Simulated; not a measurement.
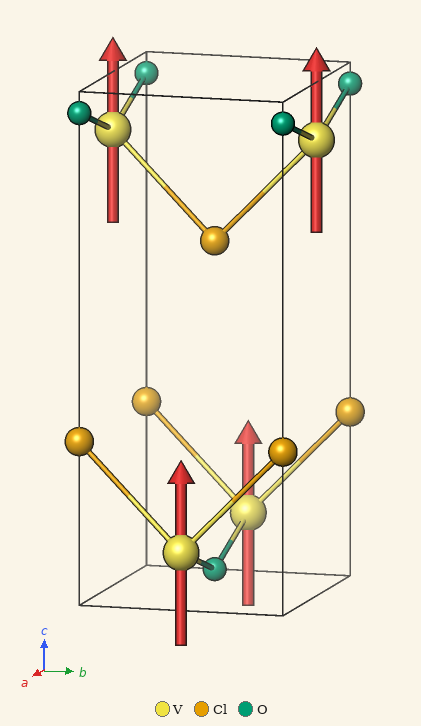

Drawn in the ball-and-stick manner and seen slightly off an axis. One simulation cell is outlined, and atoms on its boundary appear in each equivalent place. Arrows are the site magnetic moments above 0.25 μB (those induced on non-metal atoms are left out); longer means larger, and red and blue are up and down (without spin-orbit coupling the axis itself is arbitrary).

This is the lowest state found for VClO. Results below were computed with an electronic-structure code, DFT, PAW plane waves, r2SCAN; the settings were a basis cut at 500 eV, k-mesh 6×6×3, Fermi-Dirac smearing of 0.1 eV, collinear spins.

Question: Describe the spin arrangement.

Answer: Ferromagnetic (within this cell). Site moments: 2 V +1.5 μB. The net spin moment of the whole cell is 4.0 μB, including what lies between the atoms and on sites without an arrow.

The structure comes from a structure as deposited in the Crystallography Open Database, scaled to 99.8 % of the listed volume. The picture shows the end point of a geometry optimisation with the program, DFT, PAW plane waves, r2SCAN.

Timing: the run behind this (6 atoms in its input) needed 5.8 min of wall time on 2 threads of Arm Neoverse N1, with a peak memory of 0.72 GiB. Command: `dft run input.yaml --threads 2 --pin off --max-ram 4096MiB --backend cpu --events-out ev --progress --plain --runs-dir out`. The host was shared with other jobs. The program was a development build.
